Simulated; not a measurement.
# Al₂O₃: Seebeck coefficient, conductivity and power factor with electrons

Al₂O₃ (space group Cmc2₁, No. 36); a = 9.717 Å, b = 5.536 Å and c = 4.946 Å, at 600 K. The bands were computed in Quantum ESPRESSO with PBEsol on 8 × 8 × 8 k-points. The curves assume rigid bands and one relaxation time τ for all carriers. The cell was relaxed with the same functional.

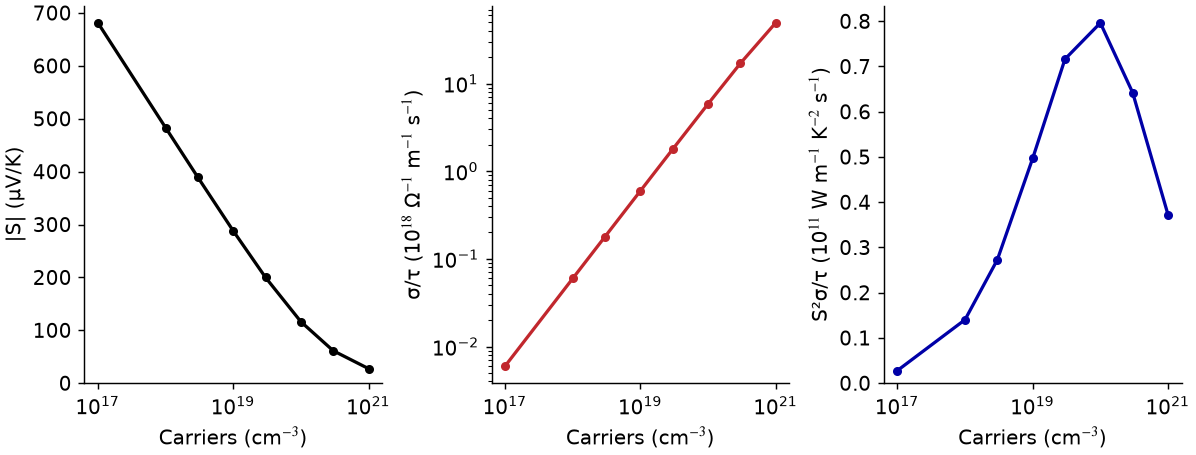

|S| falls with doping while the conductivity rises, so their combination S²σ has a best doping. Of the dopings shown, 10²⁰ cm⁻³ gives the largest S²σ/τ, 7.96 × 10¹⁰ W m⁻¹ K⁻² s⁻¹, with |S| = 116 µV/K. To turn this into a power factor one needs τ, which these bands don't give: with τ = 10 fs it would be 8.0 µW cm⁻¹ K⁻². A crystal with so wide a gap can hardly be doped like this; the curves show what its bands alone would give. This is not the usual form of Al₂O₃, which has the space group R3̄c.

Wall times in the study that this comes from, which may hold more runs than are used here (Quantum ESPRESSO's pw.x, PBEsol, Al2O3, 10 atoms, cutoff 45 Ry), all on 8 MPI ranks of Arm Neoverse V1, shared host:

| run | k-mesh | dense mesh | runs | wall time |
| --- | --- | --- | --- | --- |
| SCF | 4×4×4 | – | 2 | 10 to 15 s each |
| cell relaxation | 4×4×4 | – | 1 | 2.7 min |
| states at fixed density | 8×8×8 | 8×8×8 | 1 | 30 s |
| bands at fixed density | – | – | 4 | 6.8 to 40 s each |

Each time is that of one step. Some steps read the files of earlier runs, which need not all be listed here.

[This study's Quantum ESPRESSO runs used version 7.5.]
